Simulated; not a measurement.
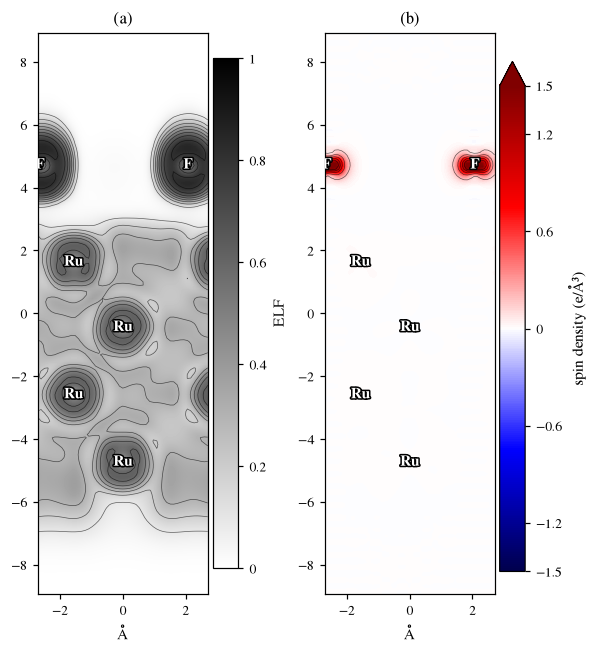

Figure 1: Ru4F (slab). (a) electron localisation function; (b) spin density (up minus down) on the (110) plane of the calculation cell, a cut from vacuum to vacuum.

A point of a scan over the structure, not its minimum; not relaxed (largest force 0.8 eV/Å); PAW files of the earlier set (soft_1); spin-polarised.

These are results of an electronic-structure code, DFT PBE, scalar-relativistic, plane waves, PAW, not measurements.

In a PAW calculation such maps are meaningful between the atoms, not at the nuclei.

### Describe what can be read from this map.

The plane passes through Ru and F nuclei.
Ru–Ru (2.60 Å): the ELF is about 0.35 at the midpoint.
Ru–Ru (2.65 Å): the ELF is about 0.35 at the midpoint.
The features right at Ru lie inside the PAW spheres, where the map follows smoothed inner orbitals and isn't to be read closely.
The spin density sits on F: +0.8 μB in one cell of 5 atoms: a single local moment. The cell of the calculation (5 atoms) carries 0.8 μB of net spin moment.

### Metal or insulator at this level of theory?

It is metallic or semimetallic at this level of theory: no gap opens.

Cost: the PBE single point behind this (5 atoms in its input) took 99 s of wall time on one thread of Arm Neoverse V2, with a peak memory of 0.61 GiB. The command was `dft run input.yaml --threads 1 --pin off --max-ram 3072MiB --backend cpu --events-out ev --progress --plain --runs-dir out`. The host was shared, so the time is rough. The program was a development build.
